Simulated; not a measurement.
# CaF₂: zone-centre modes as displacements

Fluorite (CaF₂) in the cubic space group Fm3̄m; a = 5.511 Å. The arrows show how the atoms move in two of the vibrations at the zone centre; half a period later all arrows turn round. Modes computed with PBE by linear response (a plane-wave cutoff of 420 eV and 8 × 8 × 8 k-points), at the computed lattice constants.

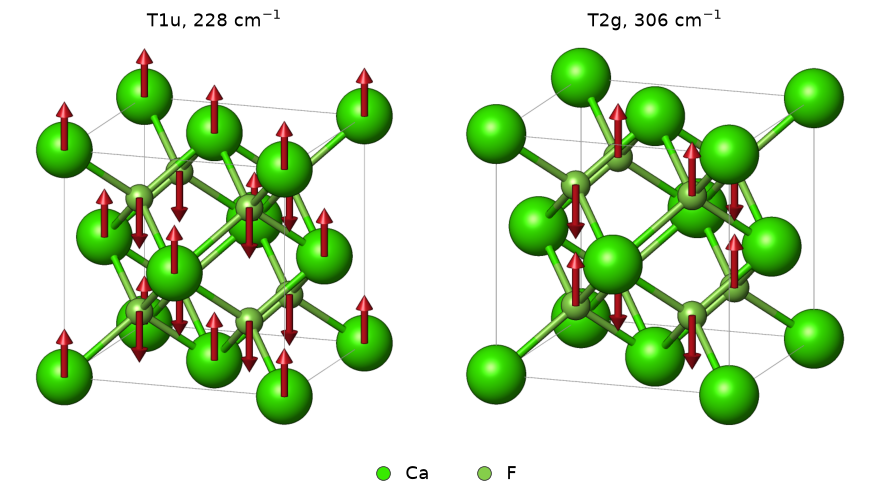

- The T1u mode at 228 cm⁻¹ is threefold, so the motion can also point elsewhere; in it F has 51 % of the kinetic energy.
- The T2g mode at 306 cm⁻¹ is threefold, so the motion can also point elsewhere; in it the Ca atom stays at rest and the F atoms move.

The run (DFPT phonons, PBE, CaF2, 3 atoms, k-mesh 8×8×8, cutoff 420 eV) took 5.8 s on 4 threads of Arm Neoverse N1, shared host.
